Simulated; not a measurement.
# GaN: what the fields show

```
CELL_PARAMETERS angstrom
1.98254 0.00000 -1.98254
-1.98254 1.98254 0.00000
4.02485 4.02485 4.02485
ATOMIC_POSITIONS crystal
Ga 0.33333 0.66667 0.16667
Ga 0.00000 0.00000 0.50000
Ga 0.66667 0.33333 0.83333
N 0.00000 0.00000 0.00000
N 0.66667 0.33333 0.33333
N 0.33333 0.66667 0.66667
```

Space group R-3m; changed on purpose from its base cell (equal xy, yz and zx shear strains of +1 %, PAW files); computed pressure about 59 GPa in this cell.

These are results of DFT, PBEsol, PAW with the program's default frozen-core files, scalar-relativistic, not measurements.

In a PAW calculation such maps are meaningful between the atoms, not at the nuclei.

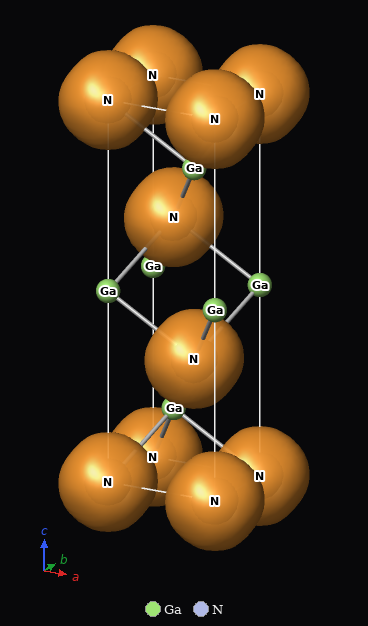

Figure 1. Isosurface of the ELF at 0.65 (orange), seen slightly off an axis. Only the valence region is drawn (cores and ρ < 0.01 e/Å³ removed). Sticks mark near contacts.

### Where are the electrons localised?

At this value the surface marks out three regions wrapped around N (the valence shell of each), counted in one cell of 6 atoms. Any copies at cell faces, edges or corners count once. Along the contacts the grid gives the following. Ga–N (1.99 Å): the ELF peaks at about 0.80 in the valence shell of N, 0.6 Å from its nucleus, and is about 0.40 at the midpoint.

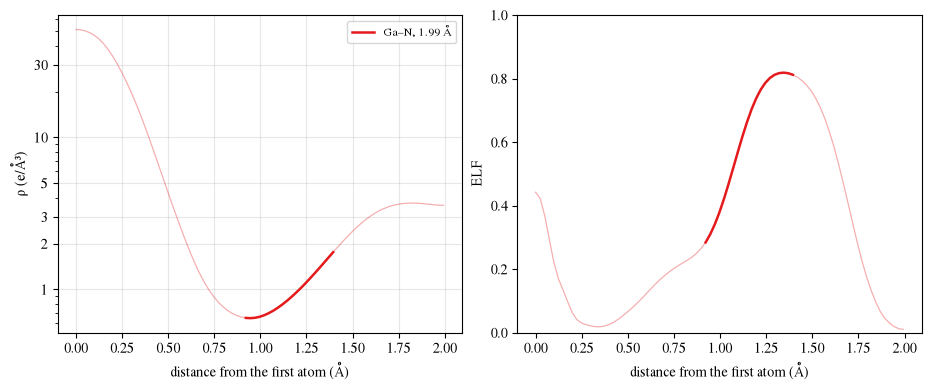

Figure 2. Valence pseudo-density and ELF along straight lines between neighbouring atoms. Thin, pale parts lie inside the atomic spheres.

### What can be read from the curves?

Ga–N (1.99 Å): the density is about 0.66 e/Å³ at the midpoint; the ELF peaks at about 0.80 in the valence shell of N, 0.6 Å from its nucleus, and is about 0.40 at the midpoint.

### Does the calculation make it a metal, or give it a gap?

It is gapped, with a Kohn–Sham gap of 1.8 eV on the k-point mesh, an upper bound to the gap of this method.

The run behind this (2 atoms in its input) took 5 s (wall time) on one thread of Arm Neoverse V2, with a peak memory of 0.38 GiB. The command was `dft run input.yaml --threads 1 --pin off --max-ram 3072MiB --backend cpu --events-out ev --progress --plain --runs-dir out`. The host was shared with other jobs. The program was a development build.
